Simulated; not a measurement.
# Run report: GeH₇OF, nudged elastic band

System: GeH₇OF.
Method: RKS PBE0-D4/def2-SVP.

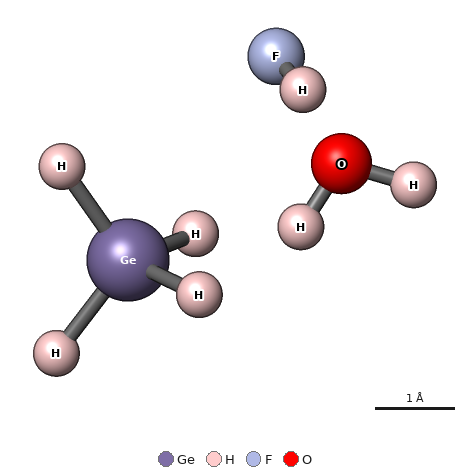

Fig. 1: The structure as given in the input (ball-and-stick view, seen at a tilt). Sticks mark near contacts.

## Input file
```yaml
crystal:
  periodic: [false, false, false]
  atoms:
    - {symbol: Ge, position_ang: [-0.181681, -1.374775, -1.117502]}
    - {symbol: H, position_ang: [0.968271, -0.488372, -0.593525]}
    - {symbol: H, position_ang: [0.454403, -2.427204, -2.040807]}
    - {symbol: H, position_ang: [-0.866930, -2.065159, 0.062209]}
    - {symbol: H, position_ang: [-1.159296, -0.509293, -1.913470]}
    - {symbol: H, position_ang: [-0.765555, 1.131373, 1.156855]}
    - {symbol: F, position_ang: [-1.610453, 0.819770, 0.866940]}
    - {symbol: H, position_ang: [1.326435, 0.937102, 0.941191]}
    - {symbol: O, position_ang: [0.795728, 1.546926, 1.464985]}
    - {symbol: H, position_ang: [1.038977, 2.429531, 1.173122]}
basis:
  gaussian: {orbitals: def2-SVP}
hamiltonian: {xc: pbe0, dispersion: d4}
neb:
  images: 5
  climbing: true
  max_iterations: 40
  initial_path: idpp
  final_atoms:
    - {symbol: Ge, position_ang: [-1.143275, -1.027794, -0.850096]}
    - {symbol: H, position_ang: [3.027233, 0.180861, -0.154911]}
    - {symbol: H, position_ang: [0.313194, -1.039480, -1.315693]}
    - {symbol: H, position_ang: [-1.361366, -1.694220, 0.508725]}
    - {symbol: H, position_ang: [-2.117627, -1.528123, -1.923318]}
    - {symbol: H, position_ang: [-0.406874, 1.291165, 0.824551]}
    - {symbol: F, position_ang: [-1.563735, 0.666320, -0.628281]}
    - {symbol: H, position_ang: [2.394977, 0.340418, 0.213383]}
    - {symbol: O, position_ang: [0.276548, 1.007337, 1.443155]}
    - {symbol: H, position_ang: [0.580826, 1.803415, 1.882488]}
```

Machine: 4 threads of Arm Neoverse V2, 23 GiB of memory available, shared host.

Run as:
```bash
dft run in.yaml --threads 4 --pin off --events-out ev --progress --plain --max-ram 9574MiB
```

## Log
```
Functional definition: PBE0
  name "PBE0"
  cite "Adamo & Barone, J. Chem. Phys. 110, 6158 (1999) doi:10.1063/1.478522"
  cite "Perdew, Burke & Ernzerhof, Phys. Rev. Lett. 77, 3865 (1996) doi:10.1103/PhysRevLett.77.3865"
  parent pbe
  parameter a = 0.25
  parameter kappa = 0.804
  parameter beta = 0.06672455060314922
  exchange = (1 - a)*pbe_x(kappa = kappa, mu = beta*pi^2/3) + a*exact_x
  correlation = pbe_c(beta = beta)
1013 factors; integrals over basis functions are off by at most 3.7e-4 eV
mean field evaluation 1: about -61369.1983 eV, gradient 5.0e1 eV
mean field evaluation 2: about -61367.1268 eV, gradient 6.1e1 eV
mean field evaluation 4: about -61373.0412 eV, gradient 1.6e0 eV
mean field evaluation 8: about -61373.0574 eV, gradient 2.3e-2 eV
mean field -61373.05738238 eV, -2255.4182586502 hartree, gradient 4.7e-5 eV, S^2 0.000000; 0 other end points of the search recorded, 0 dependent functions left out
the calculation of the forces begins
reference -61373.05740834 eV, -2255.4182596042 hartree; 28, 28 occupied and 67, 67 virtual orbitals, 1013 factors
1012 factors; integrals over basis functions are off by at most 8.2e-4 eV
mean field evaluation 16: about -61364.0022 eV, gradient 7.5e1 eV
mean field -61373.02099263 eV, -2255.4169213515 hartree, gradient 5.4e-5 eV, S^2 0.000000; 0 other end points of the search recorded, 0 dependent functions left out
[... from here on the field's lines of each further geometry are left out, up to the last ...]
WARN: NEB end point (image 0): max|allowed force component| = 2.015e-1 eV/Å (the criterion of neb.relax_end_points is 1.000e-2). That is over neb.f_tol: it is no minimum, so the barrier can be far off. Relax it first
WARN: NEB end point (image 6): max|allowed force component| = 3.693e-1 eV/Å (the criterion of neb.relax_end_points is 1.000e-2). That is over neb.f_tol: it is no minimum, so the barrier can be far off. Relax it first
NEB iter   1: max|band force component| = 3.788e0 eV/Å  barrier→ = 5.9679 eV  barrier← = 5.9367 eV  Δτ_max = 0.2000 Å  (178 SCF iters)
NEB iter   2: max|band force component| = 2.694e0 eV/Å  barrier→ = 3.6768 eV  barrier← = 3.6457 eV  Δτ_max = 0.2000 Å  (146 SCF iters)
NEB iter   3: max|band force component| = 6.443e0 eV/Å  barrier→ = 2.2220 eV  barrier← = 2.1909 eV  Δτ_max = 0.1011 Å  (154 SCF iters)
NEB iter   4: max|band force component| = 1.194e0 eV/Å  barrier→ = 1.8943 eV  barrier← = 1.8632 eV  Δτ_max = 0.2000 Å  (141 SCF iters)
NEB iter   5: max|band force component| = 8.660e-1 eV/Å  barrier→ = 1.5028 eV  barrier← = 1.4717 eV  Δτ_max = 0.2000 Å  (135 SCF iters)
NEB iter   6: max|band force component| = 5.677e-1 eV/Å  barrier→ = 1.3588 eV  barrier← = 1.3277 eV  Δτ_max = 0.2000 Å  (133 SCF iters)
NEB iter   7: max|band force component| = 8.954e-1 eV/Å  barrier→ = 1.2944 eV  barrier← = 1.2632 eV  CI = image 2  Δτ_max = 0.2000 Å  (134 SCF iters)
NEB iter   8: max|band force component| = 1.087e0 eV/Å  barrier→ = 1.3848 eV  barrier← = 1.3537 eV  CI = image 2  Δτ_max = 0.1759 Å  (136 SCF iters)
NEB iter   9: max|band force component| = 8.557e-1 eV/Å  barrier→ = 1.6384 eV  barrier← = 1.6073 eV  CI = image 2  Δτ_max = 0.1987 Å  (138 SCF iters)
NEB iter  10: max|band force component| = 5.938e-1 eV/Å  barrier→ = 1.5598 eV  barrier← = 1.5287 eV  CI = image 2  Δτ_max = 0.0934 Å  (138 SCF iters)
NEB iter  11: max|band force component| = 2.923e-1 eV/Å  barrier→ = 1.5653 eV  barrier← = 1.5341 eV  CI = image 2  Δτ_max = 0.0623 Å  (139 SCF iters)
NEB iter  12: max|band force component| = 2.234e-1 eV/Å  barrier→ = 1.5538 eV  barrier← = 1.5227 eV  CI = image 2  Δτ_max = 0.1027 Å  (141 SCF iters)
NEB iter  13: max|band force component| = 1.350e-1 eV/Å  barrier→ = 1.5473 eV  barrier← = 1.5162 eV  CI = image 2  Δτ_max = 0.0673 Å  (139 SCF iters)
NEB iter  14: max|band force component| = 9.103e-2 eV/Å  barrier→ = 1.5459 eV  barrier← = 1.5148 eV  CI = image 2  Δτ_max = 0.1330 Å  (130 SCF iters)
NEB iter  15: max|band force component| = 5.389e-2 eV/Å  barrier→ = 1.5449 eV  barrier← = 1.5138 eV  CI = image 2  Δτ_max = 0.1274 Å  (141 SCF iters)
the calculation of the forces begins
reference -61373.03203802 eV, -2255.4173272621 hartree; 28, 28 occupied and 67, 67 virtual orbitals, 1012 factors
these checks for a lower state are left out or cut short: stability, starts, cluster_reference, orbital_swaps, neighbouring_geometries, increment
1016 factors; integrals over basis functions are off by at most 1.0e-3 eV
mean field evaluation 992: about -61371.5075 eV, gradient 1.5e-6 eV
mean field -61371.50750611 eV, -2255.3613017478 hartree, gradient 1.5e-6 eV, S^2 0.000000; 0 other end points of the search recorded, 0 dependent functions left out
the calculation of the forces begins
reference -61371.50753154 eV, -2255.3613026821 hartree; 28, 28 occupied and 67, 67 virtual orbitals, 1016 factors
NEB iter  16: max|band force component| = 4.985e-2 eV/Å  barrier→ = 1.5446 eV  barrier← = 1.5135 eV  CI = image 2  CI's point: of a kind that is not told: the force calls were inconclusive, a negative curvature could not be distinguished from the path's own, the only one lies far off the path, or fixed occupations may fill a level only in part  Δτ_max = 0.0000 Å  (1085 SCF iters)
```

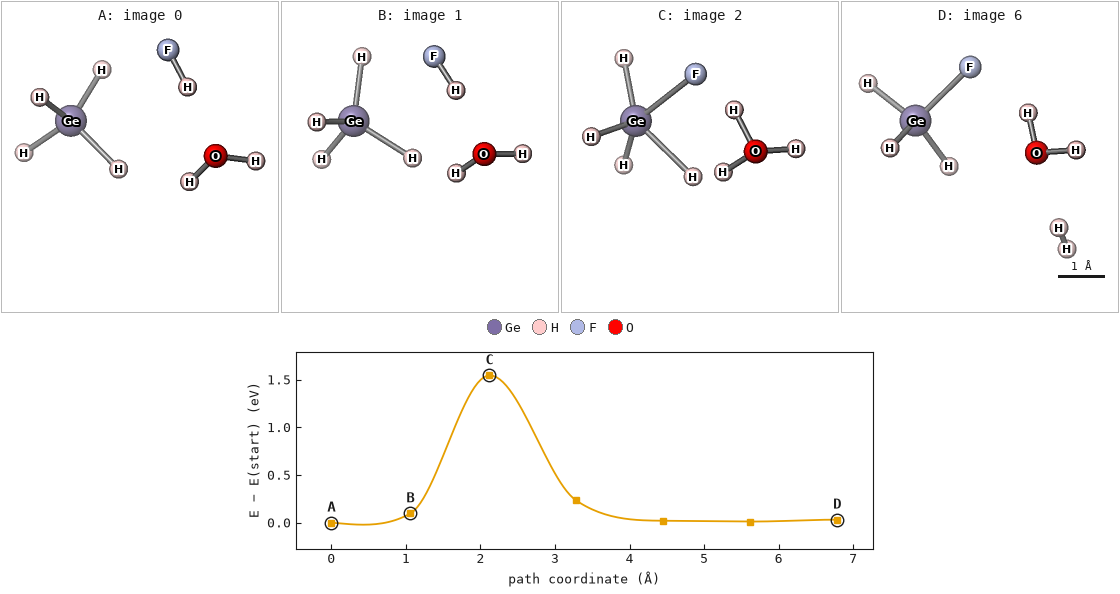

Fig. 2: Images of the last band (counted from 0; ball-and-stick, seen at a tilt) above the energy along the path; the line is a cubic interpolation that uses the forces. The highest image is number 2, 1.545 eV above the start and 1.513 eV above the end (the climbing image); the end lies 0.031 eV above the start. The path is 6.78 Å long. The band converged in 16 iterations. The end points carry forces over 0.1 eV/Å, so they aren't fully relaxed minima and the barriers are approximate.

```
WARN: NEB: the barrier is in doubt: the climbing image shows signs of a second negative curvature. Check it with more images (neb.images), a lower neb.f_tol or relaxed end points
Total energy: -61371.59968926 eV, -2255.3646894159 hartree
Atom 0 at    -0.540201    -0.933925    -0.807330 Å, force    -0.030041    -0.015673    -0.043535 eV/Å
Atom 1 at     1.009668    -0.334108    -0.149727 Å, force    -0.004588    -0.024161    -0.016709 eV/Å
Atom 2 at     0.455660    -1.633602    -1.793459 Å, force     0.028899     0.001272     0.014276 eV/Å
Atom 3 at    -0.911253    -1.933472     0.296980 Å, force     0.002914     0.007498     0.003301 eV/Å
Atom 4 at    -1.710474    -0.584394    -1.759036 Å, force    -0.000152     0.014246     0.019908 eV/Å
Atom 5 at    -0.194266     1.166212     0.989131 Å, force    -0.056012     0.003630    -0.018544 eV/Å
Atom 6 at    -1.096742     0.728198     0.085807 Å, force     0.011997    -0.004873     0.022516 eV/Å
Atom 7 at     1.042729     0.329159     0.616131 Å, force     0.011552    -0.005118     0.007364 eV/Å
Atom 8 at     0.764114     1.192876     1.423293 Å, force     0.027833     0.018372     0.002931 eV/Å
Atom 9 at     1.180663     2.002956     1.098207 Å, force     0.007597     0.004807     0.008492 eV/Å
Dipole moment:     0.407354     0.386942     0.124949 e Å
```

## The last band as extended XYZ (Å, eV, eV/Å)
```
10
Properties=species:S:1:pos:R:3:forces:R:3 image=0 energy=-61373.14427
Ge   -0.1817   -1.3748   -1.1175   -0.0141   0.0752   0.0620
H     0.9683   -0.4884   -0.5935    0.0149   0.0352   0.0160
H     0.4544   -2.4272   -2.0408    0.0140  -0.0324  -0.0267
H    -0.8669   -2.0652    0.0622   -0.0188  -0.0131   0.0300
H    -1.1593   -0.5093   -1.9135   -0.0266   0.0220  -0.0174
H    -0.7656    1.1314    1.1569   -0.0394  -0.0239   0.0008
F    -1.6105    0.8198    0.8669    0.1061  -0.0229  -0.0401
H     1.3264    0.9371    0.9412    0.0938  -0.0293  -0.0933
O     0.7957    1.5469    1.4650   -0.2015  -0.1088   0.1897
H     1.0390    2.4295    1.1731    0.0716   0.0980  -0.1209
10
Properties=species:S:1:pos:R:3:forces:R:3 image=1 energy=-61373.04717
Ge   -0.2839   -1.1813   -0.9557    0.0929  -0.1189  -0.0861
H     0.8266   -0.2115   -0.4845   -0.1005   0.0410  -0.1794
H     0.5125   -2.0964   -1.9008   -0.0237  -0.2525  -0.0695
H    -0.7830   -1.9775    0.2574    0.0156   0.0013  -0.0290
H    -1.4332   -0.5500   -1.7429    0.1191   0.0783   0.0177
H    -0.6162    1.1381    0.9311   -0.1825  -0.0173  -0.0196
F    -1.3802    0.9226    0.3949   -0.1322   0.1324   0.1718
H     1.1593    0.5784    0.9102    0.0725   0.0833   0.1575
O     0.8248    1.2837    1.4911    0.0847   0.0336   0.0207
H     1.1731    2.0938    1.0990    0.0541   0.0189   0.0160
10
Properties=species:S:1:pos:R:3:forces:R:3 image=2 energy=-61371.59966
Ge   -0.5402   -0.9339   -0.8073   -0.0300  -0.0157  -0.0435
H     1.0097   -0.3341   -0.1497   -0.0046  -0.0242  -0.0167
H     0.4557   -1.6336   -1.7935    0.0289   0.0013   0.0143
H    -0.9113   -1.9335    0.2970    0.0029   0.0075   0.0033
H    -1.7105   -0.5844   -1.7590   -0.0002   0.0142   0.0199
H    -0.1943    1.1662    0.9891   -0.0560   0.0036  -0.0185
F    -1.0967    0.7282    0.0858    0.0120  -0.0049   0.0225
H     1.0427    0.3292    0.6161    0.0116  -0.0051   0.0074
O     0.7641    1.1929    1.4233    0.0278   0.0184   0.0029
H     1.1807    2.0030    1.0982    0.0076   0.0048   0.0085
10
Properties=species:S:1:pos:R:3:forces:R:3 image=3 energy=-61372.91152
Ge   -0.9358   -0.9419   -0.9310   -0.1749   0.0013  -0.0538
H     1.4576   -0.5033   -0.0714    0.2574  -0.0847   0.0717
H     0.3050   -1.2270   -1.7890   -0.0287   0.1917   0.0295
H    -1.0475   -1.9198    0.2425   -0.0526  -0.0051  -0.0227
H    -2.1706   -0.8152   -1.8193   -0.2045  -0.1756  -0.0578
H    -0.0233    1.2570    1.1808    0.0407   0.0579   0.0839
F    -0.9409    0.6695   -0.1999    0.0538  -0.0573  -0.1932
H     1.3358   -0.0029    0.4997    0.1497  -0.1590  -0.0468
O     0.7615    1.4376    1.7227   -0.0406   0.1713   0.1439
H     1.2582    2.0460    1.1649   -0.0003   0.0595   0.0453
10
Properties=species:S:1:pos:R:3:forces:R:3 image=4 energy=-61373.12425
Ge   -1.1841   -0.8116   -0.9736    0.0047   0.0143   0.0033
H     2.0838   -0.7968    0.0051    0.0137  -0.0066   0.0002
H    -0.0886   -0.8566   -2.0437   -0.0028   0.0008  -0.0018
H    -0.9408   -1.7770    0.1901    0.0022   0.0016   0.0014
H    -2.5936   -0.9348   -1.5668   -0.0007  -0.0011   0.0011
H    -0.0023    1.2602    1.1307   -0.0006  -0.0028  -0.0008
F    -1.1247    0.8115   -0.2858   -0.0058  -0.0078  -0.0023
H     1.8154   -0.2778    0.4996   -0.0089  -0.0001   0.0015
O     0.7603    1.3374    1.7232   -0.0038   0.0009  -0.0017
H     1.2745    2.0454    1.3212    0.0020   0.0007  -0.0008
10
Properties=species:S:1:pos:R:3:forces:R:3 image=5 energy=-61373.13244
Ge   -1.3166   -0.6073   -0.8044    0.0275  -0.0056  -0.0037
H     2.6147   -0.7511   -0.2803   -0.0010   0.0026   0.0131
H    -0.1413   -0.6792   -1.7837    0.0016   0.0029  -0.0008
H    -1.1165   -1.4513    0.4568   -0.0102   0.0090   0.0017
H    -2.6677   -0.8640   -1.4862   -0.0001  -0.0015  -0.0024
H    -0.1047    1.2151    1.0492   -0.0227  -0.0209  -0.0008
F    -1.4016    1.0737   -0.2717   -0.0212   0.0051   0.0175
H     2.1376   -0.3996    0.2030    0.0122  -0.0151  -0.0209
O     0.6744    0.8804    1.5185   -0.0068   0.0494  -0.0062
H     1.3218    1.5832    1.3988    0.0208  -0.0259   0.0025
10
Properties=species:S:1:pos:R:3:forces:R:3 image=6 energy=-61373.11316
Ge   -1.5317   -0.5325   -0.6755    0.0689   0.0073   0.0566
H     2.8624   -0.6884   -0.7442    0.3267  -0.2010  -0.3391
H    -0.2512   -0.9069   -1.4227    0.0183  -0.0343  -0.0304
H    -1.7127   -1.2763    0.6482   -0.0252  -0.0461   0.0176
H    -2.7797   -0.5853   -1.5651   -0.0273  -0.0237  -0.0242
H     0.1586    1.2360    0.9796   -0.0626   0.1542  -0.0785
F    -1.3628    1.1672   -0.2533    0.0519   0.1112   0.0595
H     2.3824   -0.4008   -0.2463   -0.3548   0.2403   0.3693
O     0.8146    0.6885    1.4270   -0.0323  -0.3357  -0.0249
H     1.4201    1.2982    1.8524    0.0364   0.1279  -0.0059
```

## Results in brief

```json
{"quantity": "outcome", "value": "converged"}
{"quantity": "highest image above the start", "value": "1.545 eV"}
{"quantity": "highest image above the end", "value": "1.514 eV"}
{"quantity": "dipole moment (one image of the band)", "value": "2.76 D"}
{"quantity": "wall time", "value": "1.8 min (CPU time 6.2 min)"}
{"quantity": "peak memory", "value": "0.44 GiB"}
```
